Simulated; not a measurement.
# S_i (6-fold void) in CdS (F-43m): charge-transition levels and formation energies

Aim: at which Fermi levels does S_i (6-fold void) in CdS (F-43m) change its charge? The model is a cell of 54 host atoms with 1 S put in.

Calculated with an electronic-structure code; place-levels on r2SCAN runs: charge-transition levels and formation energies with image-charge correction and potential alignment at the atomic sites; PAW set soft_1.

### Step 1. The structure

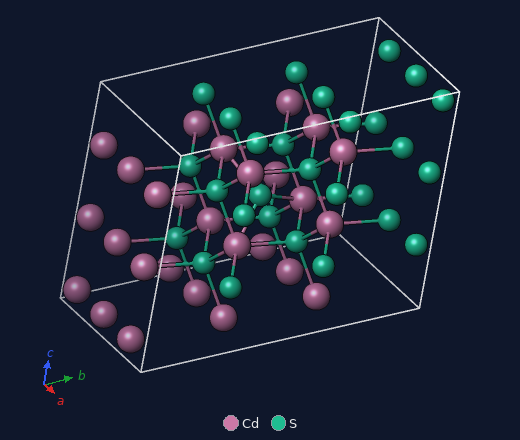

The cell as given, slightly off an axis (cadmium pink, sulfur teal). Bonds to atoms that aren't drawn are left out.

The cell holds 55 atoms: 27 Cd and 28 S. Its edges and angles: a = 12.471 Å, b = 12.471 Å, c = 12.471 Å, α = 60.0°, β = 60.0°, γ = 60.0°. It derives from CdS (space group F-43m). Nearest the centre at fractional (0.792, 0.792, 0.125): S55 at 0.00 Å, S54 at 2.44 Å, S44 at 2.44 Å, S32 at 2.44 Å, Cd37 at 2.44 Å, Cd13 at 2.44 Å, Cd51 at 2.44 Å, S50 at 3.82 Å.

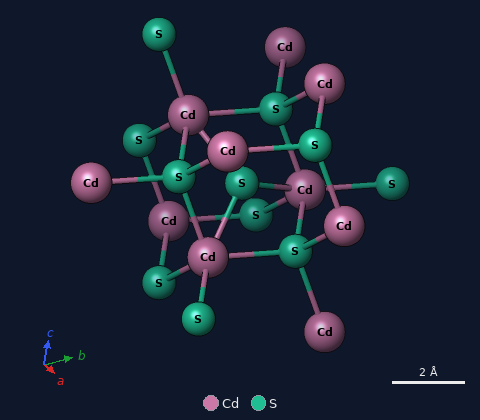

The atoms within 5 Å of the centre.

Known beforehand: the electronic dielectric constant, 6.49, and the static one, 10.34, computed on the host (DFPT, PBEsol, on the r2SCAN cell), and a cell off the functional's own equilibrium shifts the ionic part.

The cell's shortest repeat is 12.5 Å.

### Step 2. Charge states

A transition level is the Fermi level at which two charge states cost the same, so each charge needs its own total energy, at its own relaxed structure.

Each atom starts 0.05 Å or so off its site in a random direction: a symmetric start keeps its symmetry, and would miss off-centre moves and Jahn–Teller distortions. Forces are taken at one point at (¼, ¼, ¼). The cell holds 2 electrons more than the neutral one, with a uniform background that keeps it neutral on the whole.

The sampling was tested on the host first: at the k-points planned (1x1x1 shifted 0.25 0.25 0.25) its energy lies 0.033 eV an atom from the dense-mesh value, so the final energies take a denser sampling.

One of the inputs; charge, spin and start change from state to state.

The input, qm2.relax_smeared/input.yaml:

```yaml
crystal:
  lattice:
    - [0.0, 8.81802968, 8.81802968]
    - [8.81802968, 0.0, 8.81802968]
    - [8.81802968, 8.81802968, 0.0]
  atoms:
    - { symbol: Cd, position: [0.0, 0.0, 0.0] }
    - { symbol: S, position: [0.25, 0.25, 0.25] }
[... 2 atom lines left out ...]
    - { symbol: Cd, position: [0.0, 0.0, 0.66666667] }
[... 6 atom lines left out ...]
    - { symbol: S, position: [0.25, 0.58333333, 0.91666667] }
    - { symbol: Cd, position: [0.0, 0.66666667, 0.0] }
[... 1 atom line left out ...]
    - { symbol: Cd, position: [0.0, 0.66666667, 0.33333333] }
[... 5 atom lines left out ...]
    - { symbol: Cd, position: [0.33333333, 0.0, 0.33333333] }
[... 2 atom lines left out ...]
    - { symbol: S, position: [0.58333333, 0.25, 0.91666667] }
[... 1 atom line left out ...]
    - { symbol: S, position: [0.58333333, 0.58333333, 0.25] }
[... 1 atom line left out ...]
    - { symbol: S, position: [0.58333333, 0.58333333, 0.58333333] }
[... 3 atom lines left out ...]
    - { symbol: S, position: [0.58333333, 0.91666667, 0.25] }
[... 3 atom lines left out ...]
    - { symbol: S, position: [0.58333333, 0.91666667, 0.91666667] }
    - { symbol: Cd, position: [0.66666667, 0.0, 0.0] }
[... 1 atom line left out ...]
    - { symbol: Cd, position: [0.66666667, 0.0, 0.33333333] }
[... 4 atom lines left out ...]
    - { symbol: S, position: [0.91666667, 0.58333333, 0.25] }
[... 3 atom lines left out ...]
    - { symbol: S, position: [0.91666667, 0.58333333, 0.91666667] }
    - { symbol: Cd, position: [0.66666667, 0.66666667, 0.0] }
    - { symbol: S, position: [0.91666667, 0.91666667, 0.25] }
    - { symbol: Cd, position: [0.66666667, 0.66666667, 0.33333333] }
[... 2 atom lines left out ...]
    - { symbol: S, position: [0.91666667, 0.91666667, 0.91666667] }
    - { symbol: S, position: [0.791667, 0.791667, 0.125] }
  host:
    repeats: [3, 3, 3]
    atoms:
      - { symbol: Cd, position: [0.0, 0.0, 0.0] }
      - { symbol: S, position: [0.75, 0.75, 0.75] }
total_charge: -2
basis:
  ecutwfc: 500
  xc_grid: 2
hamiltonian:
  xc: r2scan
  pseudopotentials: { kind: paw, paw: { folder: soft_1 } }
kpoints:
  mp_grid: { grid: [1, 1, 1], shift: [0.25, 0.25, 0.25] }
scf:
  occupations: { method: fermi_dirac, width: 0.01 }
  max_iter: 80
output:
  forces: true
  charged_corrections:
    epsilon: 6.49
    static_epsilon: 10.34
    defect_position: [0.791667, 0.791667, 0.125]
relax:
  f_tol: 0.02
  max_steps: 80
  random_displacement: { amplitude: 0.05, seed: 1036 }
checkpoint:
  write: "../qm2.relax_smeared.run"
  compress: false
  write_wavefunctions: true
  write_every: 100000
```

Run with:

```bash
$ dft run input.yaml --threads 32 --pin off --max-ram 56524MiB --backend cuda --events-out ev --progress --plain --runs-dir out --max-vram 78GiB
```

Defect states can disperse in a cell of this size, so the energy is taken again at a 2×2×2 shifted mesh, on the relaxed structure.

The run of this state that the levels use, under r2SCAN:

The input, qm2.point/input.yaml:

```yaml
crystal:
  checkpoint: "../qm2.relax_smeared.run"
  host: checkpoint
total_charge: -2
basis:
  ecutwfc: 500
  xc_grid: 2
hamiltonian:
  xc: r2scan
  pseudopotentials: { kind: paw, paw: { folder: soft_1 } }
kpoints:
  mp_grid: { grid: [2, 2, 2], shift: [0.5, 0.5, 0.5] }
scf:
  occupations: { method: fermi_dirac, width: 0.01 }
  max_iter: 80
output:
  forces: true
  eigenvalues: true
  charged_corrections:
    epsilon: 6.49
    static_epsilon: 10.34
    defect_position: [0.791667, 0.791667, 0.125]
  eigenstates: { localisation: true }
  populations: true
  band_densities: [{ bands: [v1, v1] }, { bands: [c1, c1] }]
  write_density: true
  write_potential: true
  volumetric_format: npy
  elf: true
checkpoint:
  read: "../qm2.relax_smeared.run"
  write: "../qm2.point.run"
  compress: false
  write_wavefunctions: false
  write_every: 100000
```

Run with:

```bash
$ dft run input.yaml --threads 32 --pin off --max-ram 56524MiB --backend cuda --events-out ev --progress --plain --runs-dir out --max-vram 78GiB
```

Relaxations under r2SCAN at one point at (¼, ¼, ¼); times on 1 × NVIDIA GB200 with 32 threads of Arm Neoverse V2, shared host:

```tsv
charge	moment (μB)	occupations	outcome	steps	largest displacement against the far atoms (Å)	time
−2	0	fixed	not converged	-	-	4.9 s
−2	0	fermi-dirac	converged	13	1.25	16 s
−1	1	fixed	converged	14	0.94	25 s
0	0	fixed	converged	14	1.38	14 s
+1	1	fixed	converged	13	1.54	29 s
−2	2	fixed	converged	13	1.35	27 s
```

Single points under r2SCAN at a 2×2×2 shifted mesh; times on 1 × NVIDIA GB200 with 32 threads of Arm Neoverse V2, shared host:

```tsv
charge	moment (μB)	occupations	outcome	time
−2	0	fermi-dirac	converged	6.4 s
−1	1	fermi-dirac	converged	13 s
0	0	fermi-dirac	converged	5.6 s
+1	1	fermi-dirac	converged	16 s
−2	2	fermi-dirac	converged	14 s
```

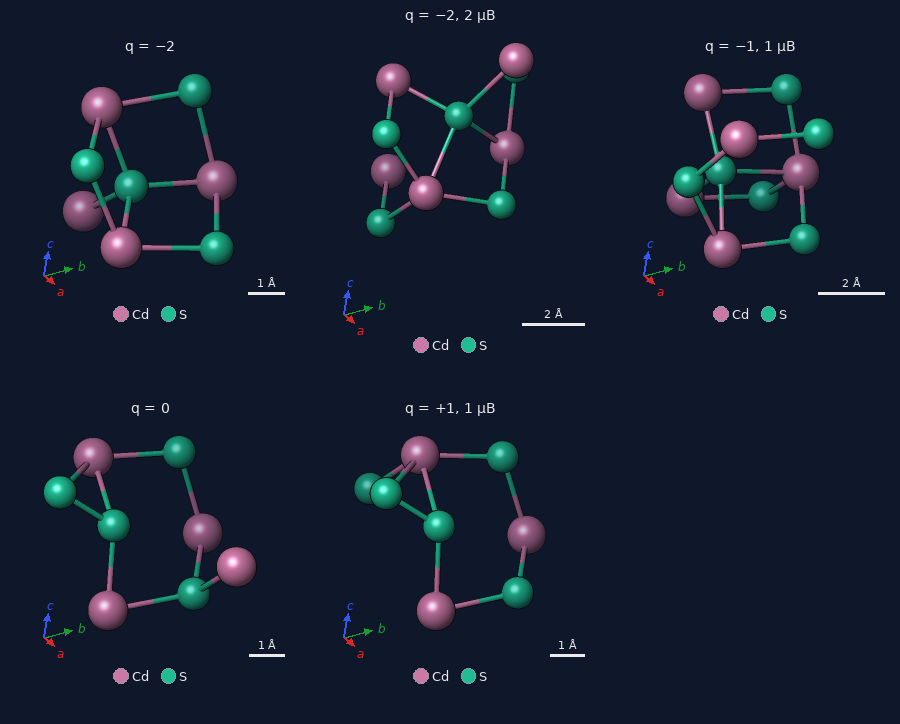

The structures near the centre after relaxation with r2SCAN, by charge.

Distances (Å) from S55 to the nearest atoms after relaxation with r2SCAN:

```tsv
charge	moment (μB)	1.	2.	3.	4.	5.	6.
−2	0	Cd 2.47	Cd 2.47	Cd 2.47	Cd 2.47	S 3.20	S 3.20
−2	2	Cd 2.43	Cd 2.60	S 2.80	Cd 2.82	Cd 2.82	S 3.05
−1	1	Cd 2.45	Cd 2.64	S 2.65	Cd 2.69	Cd 2.70	S 3.27
0	0	S 2.11	Cd 2.48	Cd 2.59	Cd 2.99	S 3.19	S 3.52
+1	1	S 2.02	Cd 2.57	Cd 2.81	Cd 2.92	S 3.26	S 3.55
```

### Step 3. Placing the levels, r2SCAN

A charged cell interacts with its images and the background, and its potential has another zero than the host's. place-levels removes the first by a point-charge model, screened by the static dielectric constant since the ions have relaxed around the charge, and the second by comparing potentials at atoms far from the defect.

The host is a run of the defect-free crystal in the same cutoffs, grids and k-points, so that basis and sampling errors cancel in part in the differences. The host is run in a cell of 2 atoms on a matching mesh. Its band edges are searched through the zone by a band path, so the gap is smaller than, or equal to, that on the mesh. Chemical potentials are energies per atom of S (S12 rings, Pnnm, not the stable S8 form), run with the same functional and cutoff.

The input, levels.point.yaml:

```yaml
host:
  run: host.point.run
states: [qm2.point.run, qm1_M1.point.run, q0.point.run, qp1_M1.point.run, qm2_M2.point.run]
geometry_from:
  qm2.point.run: qm2.relax_smeared.run
  qm1_M1.point.run: qm1_M1.relax.run
  q0.point.run: q0.relax.run
  qp1_M1.point.run: qp1_M1.relax.run
  qm2_M2.point.run: qm2_M2.relax.run
  host.point.run: host.relax.run
chemical_potentials:
  S:
    energy: -905.804739
    dataset: "<sha256 of the dataset>"
epsilon: 6.49
static_epsilon: 10.34
vertical:
  - { from: qm2.point.run, to: qm2.point_neutral.run }
  - { from: qm1_M1.point.run, to: qm1_M1.point_neutral.run }
  - { from: qp1_M1.point.run, to: qp1_M1.point_neutral.run }
  - { from: qm2_M2.point.run, to: qm2_M2.point_neutral.run }
```

Run with:

```bash
$ dft place-levels levels.point.yaml -- --threads 32 --pin off --max-ram 56524MiB --backend cuda --max-vram 78GiB
```

Elapsed: 0.51 s, on 32 threads of Arm Neoverse V2, shared host.

What does the calculation give for the level (plus 1/0)?

Of the charges placed (−2, −1, 0 and +1), the lowest changes at 0.30 eV (+1/0) above the valence top, in a gap of 1.54 eV. (+1/0) lies nearer to a band edge than the share of the finite-size correction in it (0.31 eV), and that correction holds for a localised charge alone. Charges above +1 were not placed, so these runs say nothing of levels that involve them.

| Property | Result |
| --- | --- |
| level (plus 1/0) | 0.30 eV above the valence top |
| level (0/minus 1) | 2.77 eV above the valence top, past the conduction bottom, not a change between lowest states |
| level (minus 1/minus 2) | 1.71 eV above the valence top, past the conduction bottom, not a change between lowest states (1.86 eV above the valence top without the band-filling term) |
| lowest of the charges placed, just above the valence top (0.02 eV) | +1 |
| lowest of the charges placed, just below the conduction bottom (0.02 eV) | 0 |
| lowest formation energy at mid-gap of the charges run, elemental references | 1.75 eV |

States placed: +1 at 1 μB; 0 at 0 μB; −1 at 1 μB; −2 at 0 μB and 2 μB. Other spin states or structures, where not listed, weren't placed. The program finds carriers beyond a band edge of the host and adds a band-filling term at charge −2 (-0.15 eV); steps to such a charge show no bound level, and a defect level inside a band would be read the same way. At charge −2, −1, 0 and +1 the atom put in ends up to 1.5 Å from its starting place, so the name tells the start alone and the levels can join different sites. Keep in mind: r2SCAN makes the gap too small and tends to spread out bound carriers; spin–orbit coupling, which can matter with heavy atoms, is left out; force components of up to 0.23 eV/Å remain in a run at the final settings.

[Logs are printed without paths, hosts, clocks, repeated set-up lines and the standing remarks that a program may print on its own settings, such as how far it seeks lower states.]

[Hosts, paths, dates, database ids (printed as entryN), source tags and the programs' standing remarks are cut or masked in the printed files.]

[Where a table of states has a column of steps, it counts the stored structures, which are thinned; the runs took as many ionic steps or more.]

[A defect's name tells the site on which it was built; relaxed atoms can leave that site.]

[For some hosts the program warned that the k-mesh of the response run may be too coarse for force constants and the static dielectric constant; such warnings are not shown here.]
